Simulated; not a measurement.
# Charge state −3 of V_Al in SrAl2S4 (Cccm), part 2 of 2

Aim: the structure, spin and electronic states of V_Al in SrAl2S4 (Cccm) with charge −3. The model is a cell of 56 host atoms with 1 Al taken out.

Plane-wave PAW DFT, PBEsol and LDA; relaxation and single points of a defect supercell at fixed charge in a uniform background.

So far: Starting point; Relaxation, PBEsol.

**3. Levels and charges at this geometry**

Level of this step: plane-wave PAW DFT, PBEsol; single point of a charged defect supercell on the structure relaxed with PBEsol.

Defect states can disperse in a cell of this size, so the energy is taken again at a 2×2×2 shifted mesh, on the relaxed structure. This run also reports how far each state near the gap is spread.

The sampling is now a 2×2×2 shifted mesh.

Contents of qm3.point/input.yaml:

```yaml
crystal:
  checkpoint: "../qm3.relax.run"
  host: checkpoint
total_charge: -3
basis:
  ecutwfc: 420
  xc_grid: 2
hamiltonian:
  xc: pbesol
kpoints:
  mp_grid: { grid: [2, 2, 2], shift: [0.5, 0.5, 0.5] }
scf:
  occupations: { method: fermi_dirac, width: 0.01 }
  max_iter: 100
output:
  forces: true
  eigenvalues: true
  charged_corrections:
    epsilon: [5.15, 4.65, 4.64]
    static_epsilon: [9.32, 8.46, 7.92]
    defect_position: [0.619155, 0.380845, 0.62021]
  eigenstates: { localisation: true }
  populations: true
checkpoint:
  read: "../qm3.relax.run"
  write: "../qm3.point.run"
  compress: false
  write_wavefunctions: false
  write_every: 100000
```

Run with:

```sh
> dft run input.yaml --threads 8 --pin off --max-ram 22609MiB --backend cpu --events-out ev --progress --plain --runs-dir out
```

Numbers of over 12 decimals in the logs are rounded to 6 here.

Log:

```text
[...]
crystal.checkpoint: the structure is that of <dir>, a `relax` run, at its step 10: its result, under pbesol at a charge of -3 e; 55 atoms read, 0 with a starting moment; crystal.structure_sha256 for this input is
[...]
Crystal: 55 atoms, lattice volume = 1277.713 Å³
Basis set: ecut = 420 eV, 24919 PW (Γ), exchange–correlation on 200×162×160 points (8 copies of the dense FFT grid, shifted against one another)
Bands: 215, of which v1, the nominal top of the filled ones, is band 160 counted from 1 (159 counted from 0)
Symmetry: 1 space group operations
[...]
k-points: 4 of 8 (time reversal used)
[...]
Stability of the state it starts from, as read at its close in the unpolarized treatment: not read negative (Ritz values of 1 − χ₀K, real part plus size of imaginary part, from 1.0 to 1.9, by its mixing steps under no symmetry)
[...]
iter 1 solved again at ethr=7.39e-7 eV; its pass at ethr=3.10e-3 eV (dr2=2.37e-3 eV) is discarded
[...]
SCF iter   6: F=-64183.742208 eV  HF=-64183.742208 eV  |F-HF|=2.65e-8  |Δ(HF+E_count)|=   2.08e-7  Δρ=6.48e-7  dr2=1.28e-8  ethr=3.13e-11  ⟨swp⟩=9.2  Hψ=4038  notcnv=0
SCF 1 converged in 6 iterations: F = -64183.742208 eV  dr2 = 1.28e-8
[...]
SCF converged after 6 iterations
Free energy (F): -64183.742208 eV
[...]
Internal energy: -64183.742208 eV  (E = F + TS)
E sigma→0 (E₀):  -64183.742208 eV
Fermi energy:    6.673822 eV
[...]
--- Forces (eV/Å), atoms counted from 1 ---
  atom   1  Sr     0.00112788    -0.00806801    -0.01536046
  atom   2  Sr     0.00522659    -0.00167691    -0.03176980
  [... 1 atom left out ...]
  atom   4  Sr    -0.00034327     0.00129805    -0.03288843
  [... 3 atoms left out ...]
  atom   8  Sr     0.00813571     0.00298741     0.02784757
  [... 4 atoms left out ...]
  atom  13  Al    -0.02173217    -0.00183026    -0.00188422
  atom  14  Al    -0.00117165     0.00589309     0.00720382
  [... 12 atoms left out ...]
  atom  27  S      0.03147181    -0.00145982     0.00458493
  [... 2 atoms left out ...]
  atom  30  S     -0.03504879    -0.00122476    -0.00824260
  [... 11 atoms left out ...]
  atom  42  S     -0.00600799    -0.00125640     0.00633563
  [... 4 atoms left out ...]
  atom  47  S      0.01902854     0.00872312     0.03448729
  [... 3 atoms left out ...]
  atom  51  S      0.03283866    -0.01066283     0.00189437
  [... 1 atom left out ...]
  atom  53  S     -0.02842915    -0.00586760    -0.03258294
  [... 2 atoms left out ...]
  max |Σ_I F_I| component: 2.80e-5 eV/Å
[...]
F Makov-Payne    = n/a  (the rows are of the electrons' constant alone; dft place-levels tells what screens the charge)
[...]
--- Band table (eV) ---
[...]
[... further k-points left out ...]
--- Löwdin populations: 55 sites ---
  site symbol       q [e]
     0     Sr      8.3333
     1     Sr      8.3402
  [... 1 atom left out ...]
     3     Sr      8.3450
  [... 3 atoms left out ...]
     7     Sr      8.3450
  [... 4 atoms left out ...]
    12     Al      2.5500
    13     Al      2.5390
  [... 12 atoms left out ...]
    26      S      6.7042
  [... 2 atoms left out ...]
    29      S      6.8132
  [... 11 atoms left out ...]
    41      S      6.5844
  [... 4 atoms left out ...]
    46      S      6.8355
  [... 3 atoms left out ...]
    50      S      6.5852
  [... 1 atom left out ...]
    52      S      6.8367
  [... 2 atoms left out ...]
  spilling = 0.012985 (of n_electrons = 320.000000)
```

It took 59 s on 8 threads of Arm Neoverse V2, shared host; peak memory 4.9 GiB.

Under PBEsol at a 2×2×2 shifted mesh the largest force component on this structure is 0.06 eV/Å.

States next to the filling edge at the first k-point, on the run's own zero (eigenstates.tsv). The participation number counts the atoms that a state is spread over, of 55; bands count from 0.

| spin | band | energy (eV) | occupation | participation | largest share on | share |
| --- | --- | --- | --- | --- | --- | --- |
| both | 154 | 4.321 | 2.00 | 7.2 | S47 | 0.26 |
| both | 155 | 4.405 | 2.00 | 4.8 | S30 | 0.44 |
| both | 156 | 4.536 | 2.00 | 14.5 | S53 | 0.12 |
| both | 157 | 4.683 | 2.00 | 8.6 | S30 | 0.22 |
| both | 158 | 5.067 | 2.00 | 4.2 | S30 | 0.43 |
| both | 159 | 5.174 | 2.00 | 3.5 | S53 | 0.41 |
| both | 160 | 8.163 | 0.00 | 38.6 | Sr5 | 0.07 |
| both | 161 | 8.257 | 0.00 | 40.6 | Sr5 | 0.05 |
| both | 162 | 8.288 | 0.00 | 37.4 | Al19 | 0.06 |
| both | 163 | 8.360 | 0.00 | 45.8 | Al10 | 0.05 |
| both | 164 | 8.452 | 0.00 | 41.7 | Sr8 | 0.05 |

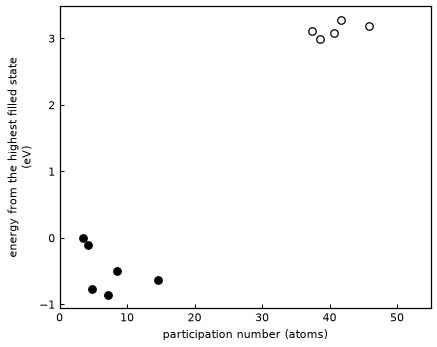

States next to the filling edge at the first k-point: energy against spread. Filled marks are occupied, open marks empty.

Under PBEsol at the first k-point of a 2×2×2 shifted mesh, the highest filled state is spread over 3 of 55 atoms, and the lowest empty one, 2.99 eV above it, is spread over 39 of 55 atoms.

Löwdin populations of the atoms near the centre, and their excess over far atoms of the same element, which can also hold differences between inequivalent host sites (the log counts sites from 0):

```csv
atom,distance from the centre (Å),electrons,excess
S30,2.19,6.813,0.233
S47,2.45,6.836,0.255
S53,2.47,6.837,0.256
Al13,2.75,2.550,0.070
S27,2.89,6.704,0.124
Al14,2.92,2.539,0.059
Sr8,3.52,8.345,0.012
Sr4,3.52,8.345,0.012
```

**4. Single point, LDA**

LDA on the same structure is run to see how far the result rests on the functional, though not on the errors that semilocal functionals share; the sampling changes too, to one point at (¼, ¼, ¼), so differences hold both changes. This run also reports how far each state near the gap is spread.

The sampling is now one point at (¼, ¼, ¼).

Contents of qm3.lda/input.yaml:

```yaml
crystal:
  checkpoint: "../qm3.relax.run"
  host: checkpoint
total_charge: -3
basis:
  ecutwfc: 420
  xc_grid: 2
hamiltonian:
  xc: lda
kpoints:
  mp_grid: { grid: [1, 1, 1], shift: [0.25, 0.25, 0.25] }
scf:
  occupations: { method: fermi_dirac, width: 0.01 }
  max_iter: 100
output:
  forces: true
  eigenvalues: true
  charged_corrections:
    epsilon: [5.15, 4.65, 4.64]
    static_epsilon: [9.32, 8.46, 7.92]
    defect_position: [0.619155, 0.380845, 0.62021]
  eigenstates: { localisation: true }
  populations: true
  band_densities: [{ bands: [v1, v1] }, { bands: [c1, c1] }]
  write_density: true
  write_potential: true
  volumetric_format: npy
checkpoint:
  write: "../qm3.lda.run"
  compress: false
  write_wavefunctions: false
  write_every: 100000
```

Log:

```text
[...]
Crystal: 55 atoms, lattice volume = 1277.713 Å³
Basis set: ecut = 420 eV, 24919 PW (Γ), exchange–correlation on 200×162×160 points (8 copies of the dense FFT grid, shifted against one another)
Bands: 215, of which v1, the nominal top of the filled ones, is band 160 counted from 1 (159 counted from 0)
Symmetry: 1 space group operations
[...]
k-points: 1
[...]
SCF iter   1: F=—  HF=-63135.811920 eV  |F-HF|=—  |Δ(HF+E_count)|=         —  Δρ=7.65e-3  dr2=1.29e0  ethr=1.77e-3  ⟨swp⟩=8.0  Hψ=1123  notcnv=0  defer=33
[...]
SCF iter   9: F=-63135.358519 eV  HF=-63135.358519 eV  |F-HF|=4.07e-9  |Δ(HF+E_count)|=   1.27e-8  Δρ=7.07e-7  dr2=1.33e-8  ethr=3.13e-11  ⟨swp⟩=22.0  Hψ=2095  notcnv=0
SCF 1 converged in 9 iterations: F = -63135.358519 eV  dr2 = 1.33e-8
[...]
SCF converged after 9 iterations
Free energy (F): -63135.358519 eV
[...]
[... 2 atoms left out ...]
  max |Σ_I F_I| component: 1.72e-5 eV/Å
[...]
--- Band table (eV) ---
[...]
--- Löwdin populations: 55 sites ---
  site symbol       q [e]
     0     Sr      8.3356
     1     Sr      8.3433
  [... 1 atom left out ...]
     3     Sr      8.3484
[...]
7     Sr      8.3484
[...]
12     Al      2.5599
    13     Al      2.5495
[...]
26      S      6.6933
[...]
29      S      6.8081
  [... 11 atoms left out ...]
    41      S      6.5765
  [... 4 atoms left out ...]
    46      S      6.8286
  [... 3 atoms left out ...]
    50      S      6.5768
  [... 1 atom left out ...]
    52      S      6.8296
  [... 2 atoms left out ...]
  spilling = 0.013145 (of n_electrons = 320.000000)
--- Band densities, each state counted as filled ---
  window                                       electrons  max residual (eV)  cut levels
  bands: [v1, v1]                               2.000000             1.2e-9           0
  bands: [c1, c1]                               2.000000             1.6e-4           0
[key lines of the parts left out:]
Fermi energy:    6.463363 eV
```

Run time: 17 s. Hardware: 8 threads; peak memory 1.7 GiB; 93 s of CPU time.

Under LDA at one point at (¼, ¼, ¼) the largest force component on this structure is 0.15 eV/Å, so it isn't at rest in these settings.

Under LDA at one point at (¼, ¼, ¼), the highest filled state is spread over 4 of 55 atoms, and the lowest empty one, 2.89 eV above it, is spread over 37 of 55 atoms.

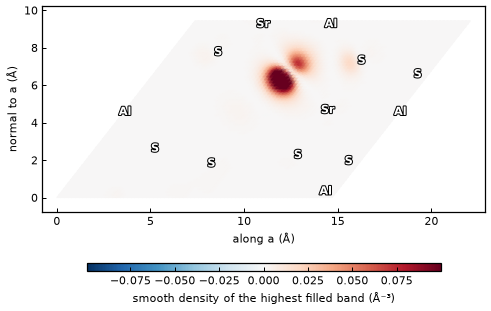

Smooth density of the highest filled band in the ab plane at fractional z = 0.620, through the centre, with atoms of Sr and Al and S within 0.45 Å of it.

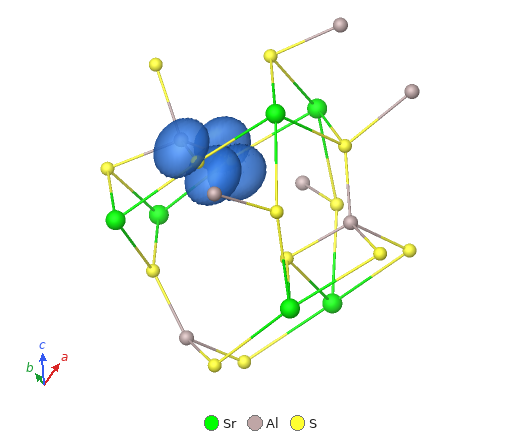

Surface of smooth density of the highest filled band = 0.047 Å⁻³, which holds about 50 % of the integral of its size. Atoms within 5.5 Å of the centre are drawn.

From the caveats of place-levels on the PBEsol run of this state at a 2×2×2 shifted mesh, each cut to its opening words:

- charge −3: it parts from the run at its places by a charge that spreads by about 2 Å along one vector (1.6 Å or more is wide), by the spins about the atoms, where the [...]
- charge −3: the far atoms show a dipole or second moment of the defect's charge, for which the correction takes or leaves out 0.055 eV: further moments aren't read, and [...]
- charge −3: its displacements don't fall off away from the defect: farther atoms stand 0.039 Å off the host's places

**5. Results**

```
charge                                                                  : −3
total moment                                                            : none, the run has no spin polarisation
energy gained in the first finished relaxation of this state as set up  : 2.15 eV, from the randomly displaced start
largest displacement from the ideal sites (PBEsol)                      : 0.59 Å
atoms nearest to the centre (PBEsol)                                    : S 2.19, S 2.45, S 2.47, Al 2.75, S 2.89, Al 2.92 Å
highest filled state at the first k-point (PBEsol, 2×2×2 shifted mesh)  : spread over 3 of 55 atoms
lowest empty state at the first k-point (PBEsol, 2×2×2 shifted mesh)    : 2.99 eV above it, spread over 39 of 55 atoms
highest filled state at the first k-point (LDA, one point at (¼, ¼, ¼)) : spread over 4 of 55 atoms
lowest empty state at the first k-point (LDA, one point at (¼, ¼, ¼))   : 2.89 eV above it, spread over 37 of 55 atoms
```

**Reading.** At charge −3 the cell relaxes by 2.15 eV from its start (a figure that depends in part on that start) in its first finished relaxation; after the last one (PBEsol) atoms stand up to 0.59 Å from the ideal sites; at the first k-point (PBEsol, 2×2×2 shifted mesh) the highest filled state is spread over 3 of 55 atoms and the lowest empty one lies 2.99 eV above it. place-levels (PBEsol) holds charge −3 at 0 μB, and puts (−2/−3) at 1.86 eV above the valence top, with a gap of 3.80 eV. The energy fell by 2.148 eV from the randomly displaced start; against the sites as typed, S27 ends farthest off, by 0.59 Å, once the mean shift is taken out. Against a neutral run at the same places, place-levels reads the difference in charge as wide (2.03 Å where it is widest against the cell, wide from 1.60 Å); the carrier so read can be that of either run. What this leaves open (PBEsol results): PBEsol makes the gap too small and tends to spread out bound carriers.

[Logs are printed without paths, hosts, clocks, repeated set-up lines and the standing remarks that a program may print on its own settings, such as how far it seeks lower states.]

[Hosts, paths, dates, database ids (printed as entryN), source tags and the programs' standing remarks are cut or masked in the printed files.]

[A defect's name tells the site on which it was built; relaxed atoms can leave that site.]

[For some hosts the program warned that the k-mesh of the response run may be too coarse for force constants and the static dielectric constant; such warnings are not shown here.]
